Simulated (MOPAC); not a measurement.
# C6H4F2 (1,2-difluorobenzene): PM6-D3

Aim: the adiabatic ionisation energy of C6H4F2 (1,2-difluorobenzene) at PM6-D3, from 2 runs. 

Program for the calculation: MOPAC 23.2.5.

6 further runs of the same task are left out: 6 set aside as unsound or not needed.

**Measured values to compare with.**

From CRC Handbook of Chemistry and Physics, for the gas at 298.15 K: heat of formation -70.2 kcal/mol.

The results are compared with them further down.

## Step 1: Starting point

C6H4F2: 12 atoms, total charge 0, spin state singlet. SMILES: `Fc1ccccc1F`. All atoms were displaced at random from a relaxed shape. The run starts from this shape.

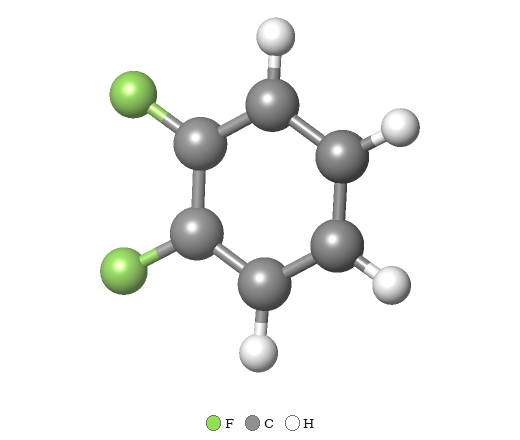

Viewed from a chosen angle; fluorine green, carbon grey, hydrogen white.

## Step 2: A geometry optimisation at PM6-D3

calc.mop reads:

```
PM6-D3 DISP GNORM=0.02 BONDS GRADIENTS CYCLES=300 CHARGE=0 THREADS=1 AUX(PRECISION=6)
C6H4F2, PM6-D3

F      0.552103 +1    -1.267030 +1     2.303733 +1
C      0.271248 +1    -0.618396 +1     1.167824 +1
C      0.969811 +1     0.529333 +1     0.869077 +1
C      0.689180 +1     1.200753 +1    -0.332048 +1
C     -0.249527 +1     0.687483 +1    -1.214031 +1
C     -0.941872 +1    -0.468357 +1    -0.909053 +1
C     -0.689397 +1    -1.111345 +1     0.279599 +1
F     -1.332654 +1    -2.274190 +1     0.566332 +1
H      1.696667 +1     0.914467 +1     1.539014 +1
H      1.206891 +1     2.121196 +1    -0.578824 +1
H     -0.481054 +1     1.216753 +1    -2.126616 +1
H     -1.677221 +1    -0.893379 +1    -1.569074 +1
```

Run with:

```sh
$ mopac calc.mop
```

calc.out:

```text
MOPAC v23.2.5
PM6-D3 CALCULATION RESULTS
[...]
 *  GNORM      - EXIT WHEN GRADIENT NORM DROPS BELOW 0.020
[...]
           Empirical Formula: C6 H4 F2  =    12 atoms
      MOLECULAR POINT GROUP   :   C2v
[...]
 CYCLE:     1 TIME:   0.008 TIME LEFT:  2.00D  GRAD.:    74.862 HEAT: -68.14788
[...]
 CYCLE:    37 TIME:   0.000 TIME LEFT:  2.00D  GRAD.:     0.020 HEAT: -70.29206
[...]
     SCF FIELD WAS ACHIEVED
[...]
                              SUM =        -70.29206 KCAL/MOL = FINAL HEAT OF FORMATION
          TOTAL ENERGY            =      -1730.61300 EV
          ELECTRONIC ENERGY       =      -6027.49209 EV
          CORE-CORE REPULSION     =       4296.87909 EV
          COSMO AREA              =        134.25 SQUARE ANGSTROMS
          COSMO VOLUME            =        125.10 CUBIC ANGSTROMS
          GRADIENT NORM           =          0.01980          =       0.00572 PER ATOM
          IONIZATION POTENTIAL    =          9.971645 EV
          HOMO LUMO ENERGIES (EV) =         -9.972 -0.370
          NO. OF FILLED LEVELS    =         21
          MOLECULAR WEIGHT        =        114.0944         POINT GROUP:  C2v
[...]
                             CARTESIAN COORDINATES
   1    F        0.539752274    -1.270531976     2.307277646
   2    C        0.283159422    -0.630589477     1.168189024
   3    C        0.976544994     0.544979361     0.872131543
   4    C        0.693461572     1.203916878    -0.329608062
   5    C       -0.263664129     0.696872278    -1.215316099
   6    C       -0.959237485    -0.480956713    -0.919731584
   7    C       -0.677258988    -1.139816351     0.278904234
   8    F       -1.329123491    -2.262162796     0.575974820
   9    H        1.721903620     0.939867650     1.562790851
  10    H        1.226600064     2.122587965    -0.575253154
  11    H       -0.472226472     1.222536796    -2.147333391
  12    H       -1.704998003    -0.876442071    -1.609488506
[...]
              NET ATOMIC CHARGES AND DIPOLE CONTRIBUTIONS
  ATOM NO.   TYPE          CHARGE      No. of ELECS.   s-Pop       p-Pop
    1          F          -0.122375        7.1224     1.96923     5.15315
    2          C           0.108080        3.8919     1.10993     2.78199
    3          C          -0.186712        4.1867     1.10827     3.07845
    4          C          -0.130068        4.1301     1.10495     3.02512
    5          C          -0.130061        4.1301     1.10494     3.02512
    6          C          -0.186723        4.1867     1.10825     3.07848
    7          C           0.108093        3.8919     1.10992     2.78199
    8          F          -0.122368        7.1224     1.96922     5.15314
    9          H           0.174902        0.8251     0.82510
   10          H           0.156173        0.8438     0.84383
   11          H           0.156172        0.8438     0.84383
   12          H           0.174887        0.8251     0.82511
 DIPOLE           X         Y         Z       TOTAL
 POINT-CHG.     0.556     2.475    -2.017     3.241
 HYBRID        -0.113    -0.503     0.410     0.659
 SUM            0.443     1.972    -1.607     2.582
[...]
 * JOB ENDED NORMALLY *
[...]
```

It took 0.12 s on 1 thread of Arm Neoverse V1, shared host.

Step by step:

```csv
step,energy from the first frame kept (eV),largest force (eV/Å)
0,0.0000,2.0267
2,-0.0690,1.2125
4,-0.0886,0.1552
6,-0.0910,0.1760
8,-0.0916,0.2654
10,-0.0924,0.1298
12,-0.0926,0.1056
14,-0.0927,0.0603
16,-0.0929,0.0114
18,-0.0929,0.0235
20,-0.0930,0.0219
22,-0.0930,0.0073
24,-0.0930,0.0044
26,-0.0930,0.0026
28,-0.0930,0.0026
30,-0.0930,0.0012
32,-0.0930,0.0008
34,-0.0930,0.0006
36,-0.0930,0.0005
```

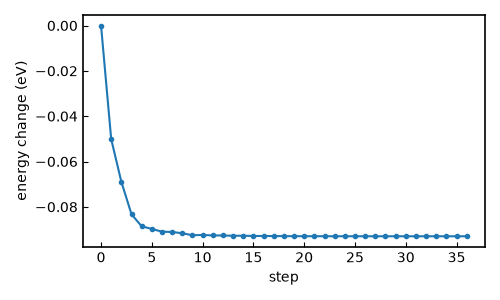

Energy along the run.

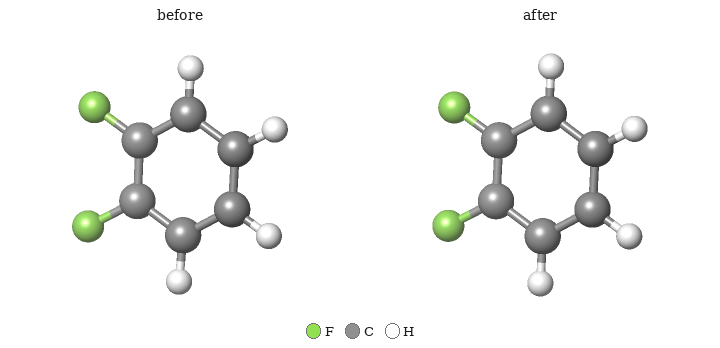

Before and after, at one scale.

After the run. Bond lengths: F1–C2 1.331 Å, C2–C3 1.397 Å, C3–C4 1.399 Å, C4–C5 1.399 Å, C5–C6 1.399 Å, C2–C7 1.404 Å, C6–C7 1.397 Å, C7–F8 1.331 Å, C3–H9 1.090 Å, C4–H10 1.090 Å, C5–H11 1.090 Å, C6–H12 1.090 Å. Some angles: F1–C2–C3 119.4°, F1–C2–C7 119.9°, C3–C2–C7 120.7°, C2–C3–C4 118.6°, C3–C4–C5 120.8°, C4–C5–C6 120.8°, C5–C6–C7 118.6°, C2–C7–C6 120.7°, C2–C7–F8 119.9°, C6–C7–F8 119.4°.

## Step 3: The doublet cation: a geometry optimisation at PM6-D3

calc.mop reads:

```
PM6-D3 UHF DISP CYCLES=300 CHARGE=1 GNORM=0.05 DOUBLET AUX(PRECISION=6) T=10M THREADS=1
optimise of C6H4F2

F 0.539752 1 -1.270532 1 2.307278 1
C 0.283159 1 -0.630589 1 1.168189 1
C 0.976545 1 0.544979 1 0.872132 1
C 0.693462 1 1.203917 1 -0.329608 1
C -0.263664 1 0.696872 1 -1.215316 1
C -0.959237 1 -0.480957 1 -0.919732 1
C -0.677259 1 -1.139816 1 0.278904 1
F -1.329123 1 -2.262163 1 0.575975 1
H 1.721904 1 0.939868 1 1.562791 1
H 1.226600 1 2.122588 1 -0.575253 1
H -0.472226 1 1.222537 1 -2.147333 1
H -1.704998 1 -0.876442 1 -1.609489 1
```

Run with:

```sh
$ mopac calc.mop
```

calc.out, shortened:

```text
MOPAC v23.2.5
PM6-D3 CALCULATION RESULTS
[...]
 *  GNORM      - EXIT WHEN GRADIENT NORM DROPS BELOW 0.050
[...]
           Empirical Formula: C6 H4 F2  =    12 atoms
      MOLECULAR POINT GROUP   :   C2v
[...]
 CYCLE:     1 TIME:   0.016 TIME LEFT: 10.00M  GRAD.:   141.669 HEAT:  150.1026
[...]
 CYCLE:    37 TIME:   0.008 TIME LEFT: 10.00M  GRAD.:     0.032 HEAT:  145.4708
[...]
     SCF FIELD WAS ACHIEVED
[...]
                              SUM =        145.47076 KCAL/MOL = FINAL HEAT OF FORMATION
          TOTAL ENERGY            =      -1721.25574 EV
          ELECTRONIC ENERGY       =      -5999.86017 EV
          CORE-CORE REPULSION     =       4278.60444 EV
          COSMO AREA              =        134.64 SQUARE ANGSTROMS
          COSMO VOLUME            =        125.76 CUBIC ANGSTROMS
          GRADIENT NORM           =          0.03235          =       0.00934 PER ATOM
          IONIZATION POTENTIAL    =         16.030872 EV
          ALPHA SOMO LUMO (EV)    =        -16.031 -6.961
          BETA  SOMO LUMO (EV)    =        -16.340 -8.727
          NO. OF ALPHA ELECTRONS  =         21
          NO. OF BETA  ELECTRONS  =         20
          MOLECULAR WEIGHT        =        114.0944         POINT GROUP:  C2v
[...]
                             CARTESIAN COORDINATES
[...]
              NET ATOMIC CHARGES AND DIPOLE CONTRIBUTIONS
  ATOM NO.   TYPE          CHARGE      No. of ELECS.   s-Pop       p-Pop
    1          F          -0.007825        7.0078     1.96920     5.03863
    2          C           0.272474        3.7275     1.15577     2.57176
    3          C          -0.263079        4.2631     1.12001     3.14307
    4          C           0.044839        3.9552     1.14475     2.81041
    5          C           0.044867        3.9551     1.14475     2.81039
    6          C          -0.263125        4.2631     1.11998     3.14314
    7          C           0.272514        3.7275     1.15576     2.57173
    8          F          -0.007819        7.0078     1.96920     5.03862
    9          H           0.244409        0.7556     0.75559
   10          H           0.209181        0.7908     0.79082
   11          H           0.209180        0.7908     0.79082
   12          H           0.244385        0.7556     0.75562
 DIPOLE           X         Y         Z       TOTAL
[...]
                    (S**2)  =    0.816652
[...]
 * JOB ENDED NORMALLY *
[...]
```

Wall time 0.18 s (1 thread of Arm Neoverse V1, shared host).

The path in brief:

```csv
step,energy from the first frame kept (eV),largest force (eV/Å)
0,0.0000,3.3585
2,-0.0879,2.1786
4,-0.1878,0.8094
6,-0.1973,0.4489
8,-0.2000,0.1561
10,-0.2005,0.0859
12,-0.2005,0.0948
14,-0.2007,0.0684
16,-0.2008,0.0262
18,-0.2008,0.0081
20,-0.2008,0.0066
22,-0.2008,0.0064
24,-0.2008,0.0062
26,-0.2009,0.0022
28,-0.2009,0.0028
30,-0.2009,0.0062
32,-0.2009,0.0015
34,-0.2009,0.0018
36,-0.2009,0.0007
```

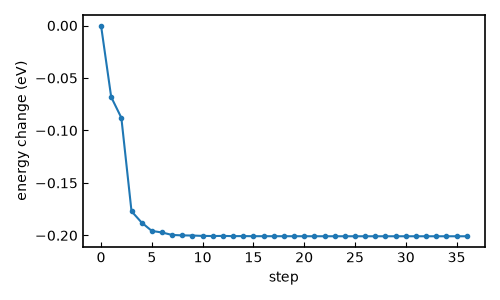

Energy along the run.

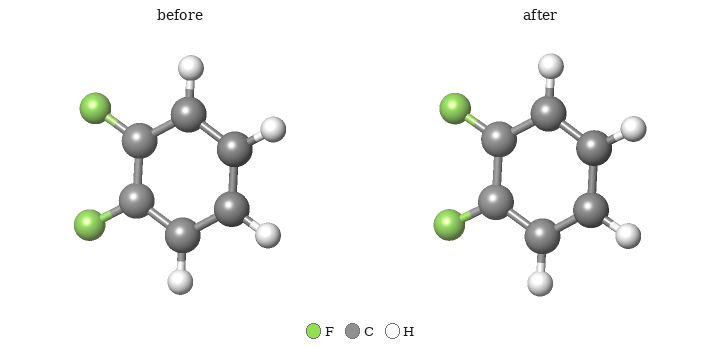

Before and after, at one scale.

After the run. Bond lengths: F1–C2 1.306 Å, C2–C3 1.402 Å, C3–C4 1.385 Å, C4–C5 1.453 Å, C5–C6 1.385 Å, C2–C7 1.471 Å, C6–C7 1.402 Å, C7–F8 1.306 Å, C3–H9 1.107 Å, C4–H10 1.104 Å, C5–H11 1.104 Å, C6–H12 1.107 Å. Some angles: F1–C2–C3 121.2°, F1–C2–C7 118.8°, C3–C2–C7 120.0°, C2–C3–C4 119.1°, C3–C4–C5 120.9°, C4–C5–C6 120.9°, C5–C6–C7 119.1°, C2–C7–C6 120.0°, C2–C7–F8 118.8°, C6–C7–F8 121.2°.

## Step 4: Summary of results

At PM6-D3:

| quantity | value |
| --- | --- |
| run 1, PM6-D3: total energy at the end | -63.59885 Eh |
| run 1, PM6-D3: dipole moment | 2.58 D |
| run 1, PM6-D3: HOMO energy | -9.97 eV |
| run 1, PM6-D3: LUMO energy | -0.37 eV |
| run 1, PM6-D3: HOMO–LUMO gap | 9.60 eV |
| run 1, PM6-D3: dispersion energy | -8.33 kJ/mol |
| run 1, PM6-D3: heat of formation | -70.3 kcal/mol |
| doublet cation: total energy at the end | -63.25498 Eh |
| doublet cation: HOMO energy (over α and β) | -16.03 eV |
| doublet cation: LUMO energy (over α and β) | -8.73 eV |
| doublet cation: dispersion energy | -8.41 kJ/mol |
| doublet cation: heat of formation | 145.5 kcal/mol |
| doublet cation: ⟨S²⟩ | 0.817 |
| adiabatic ionisation energy (to the doublet cation, no zero-point term) | 9.356 eV |

**Reading.** The adiabatic ionisation energy (to the doublet cation, no zero-point term) is 9.36 eV (216 kcal/mol). The optimisation (run 1, PM6-D3) took 36 steps and changed the energy by -0.093 eV. The measured heat of formation at 298 K is -70.2 kcal/mol (CRC Handbook of Chemistry and Physics); the method is off by -0.1 kcal/mol. The optimisation (doublet cation) took 36 steps and changed the energy by -0.201 eV.
